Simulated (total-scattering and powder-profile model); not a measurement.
# Lines and peaks in the powder pattern of Rh₂O₃

Rh₂O₃ (space group Pbca, No. 61), a = 5.164 Å, b = 5.452 Å and c = 14.758 Å (computed by DFT). The scan is simulated, not measured: kinematic lines for Cu Kα₁ and Kα₂ radiation, an instrument's peak width, crystallites of 200 nm and a microstrain of 0.1 %, a background and counting noise; each point is the mean of six steps.

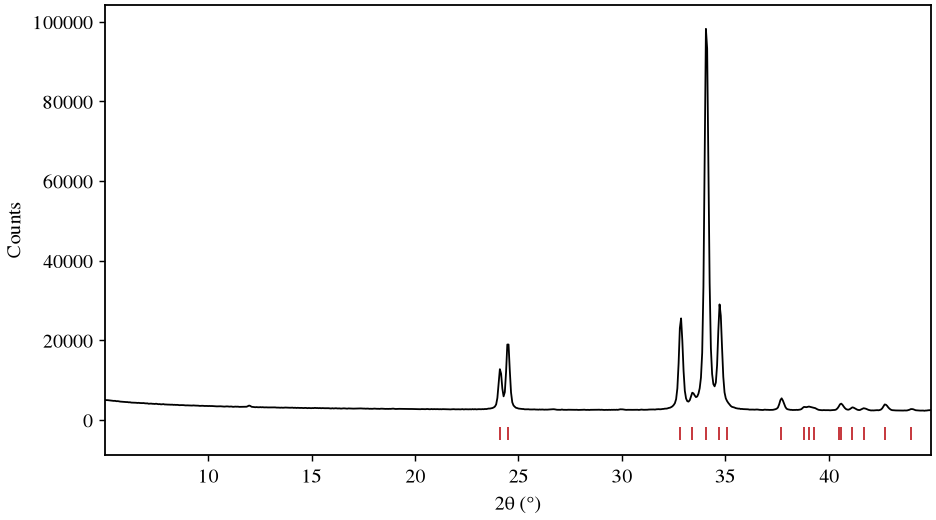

The ticks mark the lines that reach 0.4 % of the strongest; all six that reach 3 % of the strongest form maxima of their own. The highest peak, at 34.08°, is (114) with d = 2.630 Å. Kα₂ sets a second peak of half the height beside each line, 0.09° higher for (200) at 34.7°, where a line is 0.18° wide, so that the two merge.
